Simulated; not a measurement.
# Ba_Al (+1) in a 72-atom cell of AlN (P6_3mc)

How does the lattice of AlN (P6_3mc) respond to Ba_Al at charge +1, and which states lie at the filling edge? The model is a cell of 72 host atoms with 1 Al taken out and 1 Ba put in.

Program: an electronic-structure code. Level of theory: plane-wave PAW DFT, r2SCAN; relaxation and single points of a defect supercell at fixed charge in a uniform background. Results are calculated unless marked as measured.

## 1. Starting point

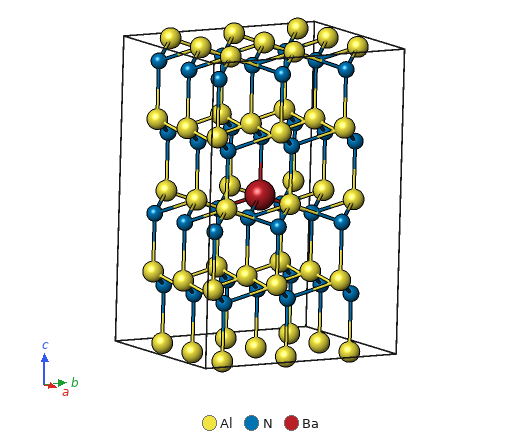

The cell as given, slightly off an axis (aluminium yellow, nitrogen blue, barium red). Some periodic images of atoms are drawn too.

The cell holds 72 atoms: 35 Al, 36 N and 1 Ba. Its edges and angles: a = 9.320 Å, b = 9.320 Å, c = 9.956 Å, α = 90.0°, β = 90.0°, γ = 120.0°. It derives from AlN (space group P6_3mc). Nearest the centre at fractional (0.444, 0.556, 0.500): Ba34 at 0.00 Å, N11 at 1.89 Å, N43 at 1.89 Å, N35 at 1.89 Å, N40 at 1.90 Å, Al9 at 3.07 Å, Al13 at 3.07 Å, Al41 at 3.07 Å. The cell carries charge +1.

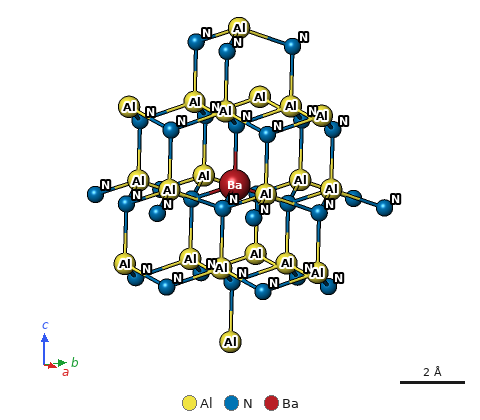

The atoms within 5 Å of the centre.

Coordinates:

```xyz
72
Lattice="9.3196 0.0000 0.0000 -4.6598 8.0710 0.0000 0.0000 0.0000 9.9565" Properties=species:S:1:pos:R:3 pbc="T T T"
Al    1.5533    0.8968    2.4852
Al    0.0000    1.7936    4.9743
N     1.5533    0.8968    4.3848
N     0.0000    1.7936    1.8957
Al    1.5533    0.8968    7.4634
Al    0.0000    1.7936    9.9525
N     1.5533    0.8968    9.3631
N     0.0000    1.7936    6.8739
Al    0.0000    3.5871    2.4852
Al   -1.5533    4.4839    4.9743
N     0.0000    3.5871    4.3848
N    -1.5533    4.4839    1.8957
Al    0.0000    3.5871    7.4634
Al   -1.5533    4.4839    9.9525
N     0.0000    3.5871    9.3631
N    -1.5533    4.4839    6.8739
Al   -1.5533    6.2774    2.4852
Al   -3.1065    7.1742    4.9743
N    -1.5533    6.2774    4.3848
N    -3.1065    7.1742    1.8957
Al   -1.5533    6.2774    7.4634
Al   -3.1065    7.1742    9.9525
N    -1.5533    6.2774    9.3631
N    -3.1065    7.1742    6.8739
Al    4.6598    0.8968    2.4852
Al    3.1065    1.7936    4.9743
N     4.6598    0.8968    4.3848
N     3.1065    1.7936    1.8957
Al    4.6598    0.8968    7.4634
Al    3.1065    1.7936    9.9525
N     4.6598    0.8968    9.3631
N     3.1065    1.7936    6.8739
Al    3.1065    3.5871    2.4852
Ba    1.5533    4.4839    4.9743
N     3.1065    3.5871    4.3848
N     1.5533    4.4839    1.8957
Al    3.1065    3.5871    7.4634
Al    1.5533    4.4839    9.9525
N     3.1065    3.5871    9.3631
N     1.5533    4.4839    6.8739
Al    1.5533    6.2774    2.4852
Al    0.0000    7.1742    4.9743
N     1.5533    6.2774    4.3848
N     0.0000    7.1742    1.8957
Al    1.5533    6.2774    7.4634
Al    0.0000    7.1742    9.9525
N     1.5533    6.2774    9.3631
N     0.0000    7.1742    6.8739
Al    7.7663    0.8968    2.4852
Al    6.2130    1.7936    4.9743
N     7.7663    0.8968    4.3848
N     6.2130    1.7936    1.8957
Al    7.7663    0.8968    7.4634
Al    6.2130    1.7936    9.9525
N     7.7663    0.8968    9.3631
N     6.2130    1.7936    6.8739
Al    6.2130    3.5871    2.4852
Al    4.6598    4.4839    4.9743
N     6.2130    3.5871    4.3848
N     4.6598    4.4839    1.8957
Al    6.2130    3.5871    7.4634
Al    4.6598    4.4839    9.9525
N     6.2130    3.5871    9.3631
N     4.6598    4.4839    6.8739
Al    4.6598    6.2774    2.4852
Al    3.1065    7.1742    4.9743
N     4.6598    6.2774    4.3848
N     3.1065    7.1742    1.8957
Al    4.6598    6.2774    7.4634
Al    3.1065    7.1742    9.9525
N     4.6598    6.2774    9.3631
N     3.1065    7.1742    6.8739
```

The host's dielectric constants go in as inputs: (4.49, 4.49, 4.72) for the electrons alone, (8.15, 8.15, 9.65) with the ions, computed on the host (DFPT, PBEsol, on the r2SCAN cell), and a cell off the functional's own equilibrium shifts the ionic part.

The cell's shortest repeat is 9.3 Å.

## 2. Geometry, r2SCAN

Each atom starts 0.05 Å or so off its site in a random direction: a symmetric start keeps its symmetry, and would miss off-centre moves and Jahn–Teller distortions. Forces are taken at one point at (¼, ¼, ¼). The cell holds 1 electron fewer than the neutral one, with a uniform background that keeps it neutral on the whole.

qp1.relax/input.yaml reads:

```yaml
crystal:
  lattice:
    - [9.31956554, 9.0e-08, 0.0]
    - [-4.65978284, 8.07098046, 0.0]
    - [0.0, 0.0, 9.95647772]
  atoms:
    - { symbol: Al, position: [0.22222222, 0.11111111, 0.24960167] }
    - { symbol: Al, position: [0.11111111, 0.22222222, 0.49960167] }
    - { symbol: "N", position: [0.22222222, 0.11111111, 0.44039833] }
    - { symbol: "N", position: [0.11111111, 0.22222222, 0.19039833] }
    - { symbol: Al, position: [0.22222222, 0.11111111, 0.74960167] }
    - { symbol: Al, position: [0.11111111, 0.22222222, 0.99960167] }
    - { symbol: "N", position: [0.22222222, 0.11111111, 0.94039833] }
    - { symbol: "N", position: [0.11111111, 0.22222222, 0.69039833] }
    - { symbol: Al, position: [0.22222222, 0.44444444, 0.24960167] }
    - { symbol: Al, position: [0.11111111, 0.55555556, 0.49960167] }
    - { symbol: "N", position: [0.22222222, 0.44444444, 0.44039833] }
    - { symbol: "N", position: [0.11111111, 0.55555556, 0.19039833] }
    - { symbol: Al, position: [0.22222222, 0.44444444, 0.74960167] }
    - { symbol: Al, position: [0.11111111, 0.55555556, 0.99960167] }
    - { symbol: "N", position: [0.22222222, 0.44444444, 0.94039833] }
    - { symbol: "N", position: [0.11111111, 0.55555556, 0.69039833] }
    - { symbol: Al, position: [0.22222222, 0.77777778, 0.24960167] }
    - { symbol: Al, position: [0.11111111, 0.88888889, 0.49960167] }
    - { symbol: "N", position: [0.22222222, 0.77777778, 0.44039833] }
    - { symbol: "N", position: [0.11111111, 0.88888889, 0.19039833] }
    - { symbol: Al, position: [0.22222222, 0.77777778, 0.74960167] }
    - { symbol: Al, position: [0.11111111, 0.88888889, 0.99960167] }
    - { symbol: "N", position: [0.22222222, 0.77777778, 0.94039833] }
    - { symbol: "N", position: [0.11111111, 0.88888889, 0.69039833] }
    - { symbol: Al, position: [0.55555556, 0.11111111, 0.24960167] }
    - { symbol: Al, position: [0.44444444, 0.22222222, 0.49960167] }
    - { symbol: "N", position: [0.55555556, 0.11111111, 0.44039833] }
    - { symbol: "N", position: [0.44444444, 0.22222222, 0.19039833] }
    - { symbol: Al, position: [0.55555556, 0.11111111, 0.74960167] }
    - { symbol: Al, position: [0.44444444, 0.22222222, 0.99960167] }
    - { symbol: "N", position: [0.55555556, 0.11111111, 0.94039833] }
    - { symbol: "N", position: [0.44444444, 0.22222222, 0.69039833] }
    - { symbol: Al, position: [0.55555556, 0.44444444, 0.24960167] }
    - { symbol: Ba, position: [0.44444444, 0.55555556, 0.49960167] }
    - { symbol: "N", position: [0.55555556, 0.44444444, 0.44039833] }
    - { symbol: "N", position: [0.44444444, 0.55555556, 0.19039833] }
    - { symbol: Al, position: [0.55555556, 0.44444444, 0.74960167] }
    - { symbol: Al, position: [0.44444444, 0.55555556, 0.99960167] }
    - { symbol: "N", position: [0.55555556, 0.44444444, 0.94039833] }
    - { symbol: "N", position: [0.44444444, 0.55555556, 0.69039833] }
    - { symbol: Al, position: [0.55555556, 0.77777778, 0.24960167] }
    - { symbol: Al, position: [0.44444444, 0.88888889, 0.49960167] }
    - { symbol: "N", position: [0.55555556, 0.77777778, 0.44039833] }
    - { symbol: "N", position: [0.44444444, 0.88888889, 0.19039833] }
    - { symbol: Al, position: [0.55555556, 0.77777778, 0.74960167] }
    - { symbol: Al, position: [0.44444444, 0.88888889, 0.99960167] }
    - { symbol: "N", position: [0.55555556, 0.77777778, 0.94039833] }
    - { symbol: "N", position: [0.44444444, 0.88888889, 0.69039833] }
    - { symbol: Al, position: [0.88888889, 0.11111111, 0.24960167] }
    - { symbol: Al, position: [0.77777778, 0.22222222, 0.49960167] }
    - { symbol: "N", position: [0.88888889, 0.11111111, 0.44039833] }
    - { symbol: "N", position: [0.77777778, 0.22222222, 0.19039833] }
    - { symbol: Al, position: [0.88888889, 0.11111111, 0.74960167] }
    - { symbol: Al, position: [0.77777778, 0.22222222, 0.99960167] }
    - { symbol: "N", position: [0.88888889, 0.11111111, 0.94039833] }
    - { symbol: "N", position: [0.77777778, 0.22222222, 0.69039833] }
    - { symbol: Al, position: [0.88888889, 0.44444444, 0.24960167] }
    - { symbol: Al, position: [0.77777778, 0.55555556, 0.49960167] }
    - { symbol: "N", position: [0.88888889, 0.44444444, 0.44039833] }
    - { symbol: "N", position: [0.77777778, 0.55555556, 0.19039833] }
    - { symbol: Al, position: [0.88888889, 0.44444444, 0.74960167] }
    - { symbol: Al, position: [0.77777778, 0.55555556, 0.99960167] }
    - { symbol: "N", position: [0.88888889, 0.44444444, 0.94039833] }
    - { symbol: "N", position: [0.77777778, 0.55555556, 0.69039833] }
    - { symbol: Al, position: [0.88888889, 0.77777778, 0.24960167] }
    - { symbol: Al, position: [0.77777778, 0.88888889, 0.49960167] }
    - { symbol: "N", position: [0.88888889, 0.77777778, 0.44039833] }
    - { symbol: "N", position: [0.77777778, 0.88888889, 0.19039833] }
    - { symbol: Al, position: [0.88888889, 0.77777778, 0.74960167] }
    - { symbol: Al, position: [0.77777778, 0.88888889, 0.99960167] }
    - { symbol: "N", position: [0.88888889, 0.77777778, 0.94039833] }
    - { symbol: "N", position: [0.77777778, 0.88888889, 0.69039833] }
  host:
    repeats: [3, 3, 2]
    atoms:
      - { symbol: Al, position: [0.66666667, 0.33333333, 0.49920333] }
      - { symbol: Al, position: [0.33333333, 0.66666667, 0.99920333] }
      - { symbol: "N", position: [0.66666667, 0.33333333, 0.88079667] }
      - { symbol: "N", position: [0.33333333, 0.66666667, 0.38079667] }
total_charge: 1
basis:
  ecutwfc: 500
  xc_grid: 2
hamiltonian:
  xc: r2scan
  pseudopotentials: { kind: paw, paw: { folder: soft_1 } }
kpoints:
  mp_grid: { grid: [1, 1, 1], shift: [0.25, 0.25, 0.25] }
scf:
  occupations: { method: fixed }
  max_iter: 100
output:
  forces: true
  charged_corrections:
    epsilon: [4.49, 4.49, 4.72]
    static_epsilon: [8.15, 8.15, 9.65]
    defect_position: [0.444444, 0.555556, 0.499602]
relax:
  f_tol: 0.02
  max_steps: 80
  random_displacement: { amplitude: 0.05, seed: 4044 }
checkpoint:
  write: "../qp1.relax.run"
  compress: false
  write_wavefunctions: true
  write_every: 100000
```

The run is started by

```sh
$ dft run input.yaml --threads 4 --pin off --max-ram 7536MiB --backend cpu --events-out ev --progress --plain --runs-dir out
```

Numbers of over 12 decimals in the logs are rounded to 6 here.

What it wrote:

```text
[... repeated set-up lines and file paths are left out, and long positions are rounded to six places ...]
Engine: dft, aarch64-unknown-linux-gnu
Pseudopotentials: kind: paw
Pseudopotential: Al, paw, valence charge 3, recommended cutoff 500 eV (meta_gga), soft_1/Al.paw
Pseudopotential: N, paw, valence charge 5, recommended cutoff 500 eV (meta_gga), soft_1/N.paw
Pseudopotential: Ba, paw, valence charge 10, recommended cutoff 500 eV (meta_gga), soft_1/Ba.paw
Functional definition: r2SCAN
  parameter k0 = 0.174
  parameter k1 = 0.065
  parameter a1 = 4.9479
  exchange = r2scan_x(k0 = k0, k1 = k1, a1 = a1)
  correlation = r2scan_c
Crystal: 72 atoms, lattice volume = 748.907 Å³
Basis set: ecut = 500 eV, 18913 PW (Γ), exchange–correlation on 144×144×150 points (8 copies of the dense FFT grid, shifted against one another)
Bands: 219, of which v1, the nominal top of the filled ones, is band 147 counted from 1 (146 counted from 0)
Symmetry: 1 space group operations
k-points: 1
Non-local potential: Al, projectors of the file, l = 0: 2, l = 1: 2, l = 2: 1
Non-local potential: N, projectors of the file, l = 0: 2, l = 1: 2, l = 2: 1
Non-local potential: Ba, projectors of the file, l = 0: 3, l = 1: 2, l = 2: 2, l = 3: 2
PAW form: soft (Blöchl's): semilocal exchange-correlation on the pseudo side does not see the compensation charge
PAW frozen core: Al, regenerated for the run's functional (the file was generated under x = pbe(κ = 0.804, μ = 0.219515), c = pbe(β = 0.066725))
PAW frozen core: N, regenerated for the run's functional (the file was generated under x = pbe(κ = 0.804, μ = 0.219515), c = pbe(β = 0.066725))
PAW frozen core: Ba, regenerated for the run's functional (the file was generated under x = pbe(κ = 0.804, μ = 0.219515), c = pbe(β = 0.066725))
PAW one-centre angular grid: Al, 302 points (default); XC on 160 Gauss nodes
PAW one-centre angular grid: N, 302 points (default); XC on 160 Gauss nodes
PAW one-centre angular grid: Ba, 302 points (default); XC on 160 Gauss nodes
Initial density: superposition of atomic densities (chi_scale 0.1, normalization cell, long waves kept (reshape's long-wave potential 0.26 eV rms))
Initial wavefunctions: pseudopotential atomic-orbital guess
Functional: x = r2scan, c = r2scan; τ floored in thin density (d = 2e-4 eV/Å³)
SCF iter   1: F=—  HF=-38885.853954 eV  |F-HF|=—  |Δ(HF+E_count)|=         —  Δρ=1.40e-1  dr2=2.17e2  dr2_τ=2.06e1  ethr=3.10e-3  ⟨swp⟩=5.0  Hψ=748  notcnv=0  defer=70
preconditioner: auto → Resta (q_TF=auto, 2.335 Å⁻¹)  ε∞=3.4  [insulator: Δε(μ)=0.034 eV  Ē_g=15.122 eV  n_scr=156 (ndim 8)  ℏωp=23.2 eV  f_vac=0.000  ε∞_Penn≈3.4]
SCF iter   2: F=—  HF=-38836.470444 eV  |F-HF|=—  |Δ(HF+E_count)|=    4.94e1  Δρ=5.22e-2  dr2=1.70e1  dr2_τ=4.43e0  ethr=3.10e-3  ⟨swp⟩=4.0  Hψ=389  notcnv=0  defer=70
SCF iter   3: F=—  HF=-38839.190383 eV  |F-HF|=—  |Δ(HF+E_count)|=    2.72e0  Δρ=2.99e-2  dr2=4.54e0  dr2_τ=4.81e-1  ethr=3.10e-3  ⟨swp⟩=2.0  Hψ=377  notcnv=0  defer=70
SCF iter   4: F=—  HF=-38839.937608 eV  |F-HF|=—  |Δ(HF+E_count)|=   7.47e-1  Δρ=2.13e-2  dr2=3.32e0  dr2_τ=3.43e-1  ethr=1.54e-3  ⟨swp⟩=3.0  Hψ=376  notcnv=0  defer=69
SCF iter   5: F=—  HF=-38839.543447 eV  |F-HF|=—  |Δ(HF+E_count)|=   3.94e-1  Δρ=6.69e-3  dr2=3.42e-1  dr2_τ=4.62e-2  ethr=1.13e-3  ⟨swp⟩=3.0  Hψ=301  notcnv=0  defer=70
SCF iter   6: F=—  HF=-38839.512216 eV  |F-HF|=—  |Δ(HF+E_count)|=   3.12e-2  Δρ=2.49e-3  dr2=4.36e-2  dr2_τ=6.68e-3  ethr=1.16e-4  ⟨swp⟩=3.0  Hψ=376  notcnv=0  defer=70
SCF iter   7: F=—  HF=-38839.513636 eV  |F-HF|=—  |Δ(HF+E_count)|=   1.42e-3  Δρ=2.58e-3  dr2=3.99e-2  dr2_τ=3.51e-3  ethr=1.48e-5  ⟨swp⟩=3.0  Hψ=301  notcnv=0  defer=70
SCF iter   8: F=—  HF=-38839.511410 eV  |F-HF|=—  |Δ(HF+E_count)|=   2.23e-3  Δρ=8.58e-4  dr2=4.73e-3  dr2_τ=2.84e-4  ethr=1.36e-5  ⟨swp⟩=2.0  Hψ=155  notcnv=0  defer=70
[...]
relax step  18: F+E_penalty+E_count = -38850.49937166 eV  Δ(F+E_penalty+E_count) = -4.493e-3 eV  max|allowed force component| = 5.530e-2 eV/Å  Δτ_max = 0.0241 Å  (8 SCF iters, dr2 threshold 3.65e-6 eV, accepted)
relax step  20: F+E_penalty+E_count = -38850.49992917 eV  Δ(F+E_penalty+E_count) = -1.219e-4 eV  max|allowed force component| = 6.670e-3 eV/Å  Δτ_max = 0.0025 Å  (6 SCF iters, accepted)
NSCF: frozen V_eff on 1 k-points
[...]
SCF 21 converged in 2 iterations: F = -38850.499929 eV  dr2 = 5.33e-8
NSCF: frozen V_eff on 1 k-points
[...]
SCF converged after 2 iterations
Free energy (F): -38850.499929 eV
Harris-Foulkes:  -38850.499929 eV  (|F-HF|=1.51e-8)
Internal energy: -38850.499929 eV  (E = F + TS)
E sigma→0 (E₀):  -38850.499929 eV
Fermi energy:    7.681137 eV
--- Per-component energies (eV) ---
  E_band       = 457.599394
  E_kinetic    = 5825.602657
  E_local      = -7712.016577  (includes V_loc(G=0)·N_el)
  E_nonlocal   = 1660.647552
  E_hartree    = 2863.562209
  E_xc         = -3612.601974
  E_vxc        = -4348.145634  (∫ρ·V_xc dr)
  E_paw        = -26531.723780  (= ΣΔE_a)
  E_vpaw       = -927.411597  (= ΣTr[D̂ρ^β])
  E_aug_tail   = 0.000306  (compensation charges beyond the density's cutoff)
  E_vtau       = 231.798531  (kinetic-family band-sum trace: ∫τ·v_τ [+ j·A + Jᵃ·Aᵃ] dr)
  E_ewald      = -11340.872625
  E_core_change = -3.097697  (= ΣΔE_core)
  E_smearing   = -0.000000  (= −TS)
  E_closure    = 0.000000  (closes the sum)
  E_deformation_potential = 17.846376  (in the stress; not in F)
  Σ components = -38850.499929   (vs F -38850.499929, Δ=0.00e0)
--- Forces (eV/Å), atoms counted from 1 ---
  atom   1  Al     0.00050799    -0.00057393    -0.00042484
  atom   2  Al    -0.00103443    -0.00111844     0.00052350
  [... 6 atoms left out ...]
  atom   9  Al    -0.00009594     0.00029189    -0.00124874
  [... 1 atom left out ...]
  atom  11  N      0.00019653     0.00239422     0.00154534
  [... 1 atom left out ...]
  atom  13  Al    -0.00244206     0.00062058     0.00072532
  [... 20 atoms left out ...]
  atom  34  Ba    -0.00067832     0.00332023    -0.00718565
  atom  35  N      0.00152603    -0.00178576    -0.00045905
  [... 1 atom left out ...]
  atom  37  Al     0.00050833    -0.00071718     0.00200836
  [... 2 atoms left out ...]
  atom  40  N     -0.00171280    -0.00020663     0.00213174
  atom  41  Al    -0.00083722    -0.00123626    -0.00243254
  [... 1 atom left out ...]
  atom  43  N     -0.00229745     0.00187557     0.00104619
  [... 1 atom left out ...]
  atom  45  Al    -0.00041718     0.00096194    -0.00030345
  [... 27 atoms left out ...]
  max |Σ_I F_I| component: 3.14e-2 eV/Å
--- Charged-cell corrections in eV (Makov–Payne, q = +1.000 e, ε = [8.150, 8.150, 9.650]) ---
  F (periodic)     = -38850.499929  (uncorrected; the corrections below are reported, never added to it)
  E_corr1          = +0.262777  (monopole, q²α_M/2ε̄L, of the cell on which ε is isotropic)
  F Makov-Payne    = -38850.237152  (F + E_corr1; no measured alignment; for a localised charge, not one spread in a band: unchecked)
  no potential alignment in this run, which stands beside a crystal: run the host's input off dft write-host-input, and read the two finished runs by dft place-levels (neither reads a slab, a wire or a sheet, whose cell leaves a vacuum)
--- Band table (eV) ---
  k-point 0: bands = ["-18.3310", "-8.5408", "-8.3605", "-8.1300", [... 211 left out ...] "18.1192", "18.1724", "18.2462", "18.3220"]
--- Relaxed structure (20 steps of the walk, 18 accepted, 0 SCFs on fresh bases) ---
  F+E_penalty+E_count = -38850.49992917 eV   max|allowed force component| = 6.670e-3 eV/Å
  atoms:
    - { symbol: Al, position: [0.221630, 0.111204, 0.248633] }
    - { symbol: Al, position: [0.104517, 0.218752, 0.501223] }
    [... 6 atoms left out ...]
    - { symbol: Al, position: [0.215439, 0.442353, 0.242910] }
    [... 1 atom left out ...]
    - { symbol: N, position: [0.186211, 0.430381, 0.431090] }
    [... 1 atom left out ...]
    - { symbol: Al, position: [0.214504, 0.444122, 0.760645] }
    [... 20 atoms left out ...]
    - { symbol: Ba, position: [0.463796, 0.534525, 0.493745] }
    - { symbol: N, position: [0.593544, 0.406312, 0.417396] }
    [... 1 atom left out ...]
    - { symbol: Al, position: [0.556038, 0.443640, 0.763034] }
    [... 2 atoms left out ...]
    - { symbol: N, position: [0.440448, 0.559048, 0.730387] }
    - { symbol: Al, position: [0.557098, 0.783926, 0.243165] }
    [... 1 atom left out ...]
    - { symbol: N, position: [0.568872, 0.812403, 0.431143] }
    [... 1 atom left out ...]
    - { symbol: Al, position: [0.555450, 0.785018, 0.760546] }
    [... 27 atoms left out ...]
```

It took 4.8 min on 4 threads of Arm Neoverse V1, shared host; peak memory 1.7 GiB.

[end of part 1 of 2]

[Logs are printed without paths, hosts, clocks, repeated set-up lines and the standing remarks that a program may print on its own settings, such as how far it seeks lower states.]

[Hosts, paths, dates, database ids (printed as entryN), source tags and the programs' standing remarks are cut or masked in the printed files.]

[A defect's name tells the site on which it was built; relaxed atoms can leave that site.]

[For some hosts the program warned that the k-mesh of the response run may be too coarse for force constants and the static dielectric constant; such warnings are not shown here.]
